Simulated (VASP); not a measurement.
# Which axis? Three views of Ti₅Si₃

Ti₅Si₃ (space group P6₃/mcm, No. 193), with a = 7.344 Å and c = 5.010 Å. The picture shows the structure after relaxing cell and atoms with LDA in VASP.

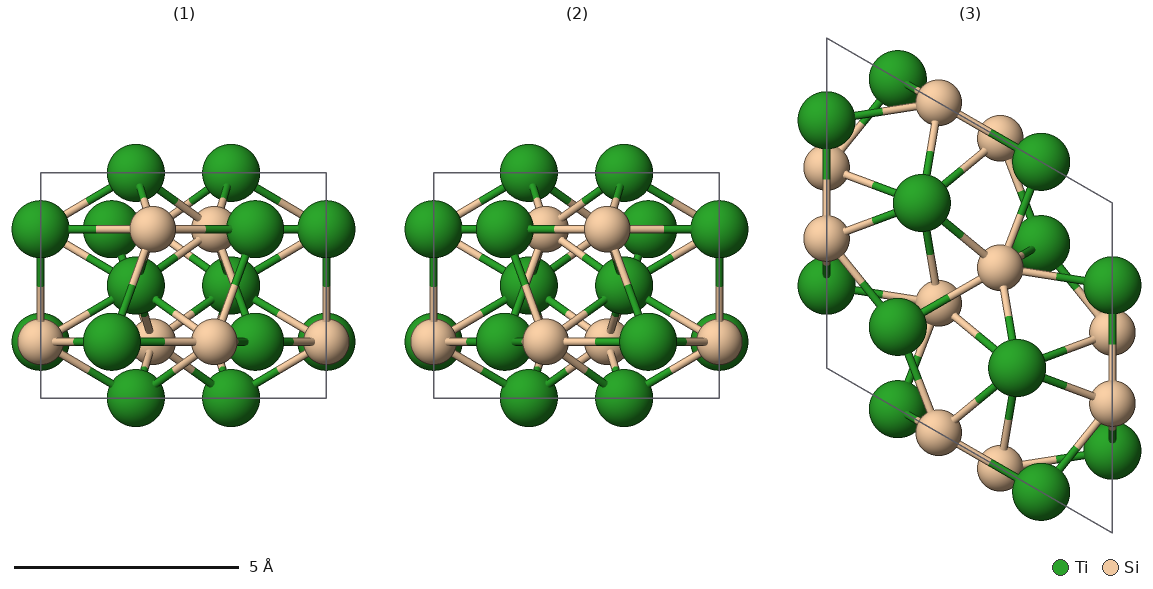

## Read from the plot

1. Which panel looks down c?

## Answers

1. Panel (3). Down c the outline of a hexagonal cell is a rhombus with angles of 60° and 120°, 7.34 Å on a side. The other two show rectangles of 6.36 by 5.01 Å, since a and b make an angle of 120° and so one of them is seen foreshortened.

Atoms that lie behind one another merge in such a view: the 26 balls drawn show at 18 places down a, 18 places down b and 22 places down c.

The relaxed cell's volume is 6.0 % smaller than the measured one.

Measured cost: 70 s on 8 MPI ranks of Intel Xeon 6975P-C (Granite Rapids), shared host (VASP, cell relaxation, LDA, Ti5Si3, 16 atoms, k-mesh 4×4×5, cutoff 400 eV).
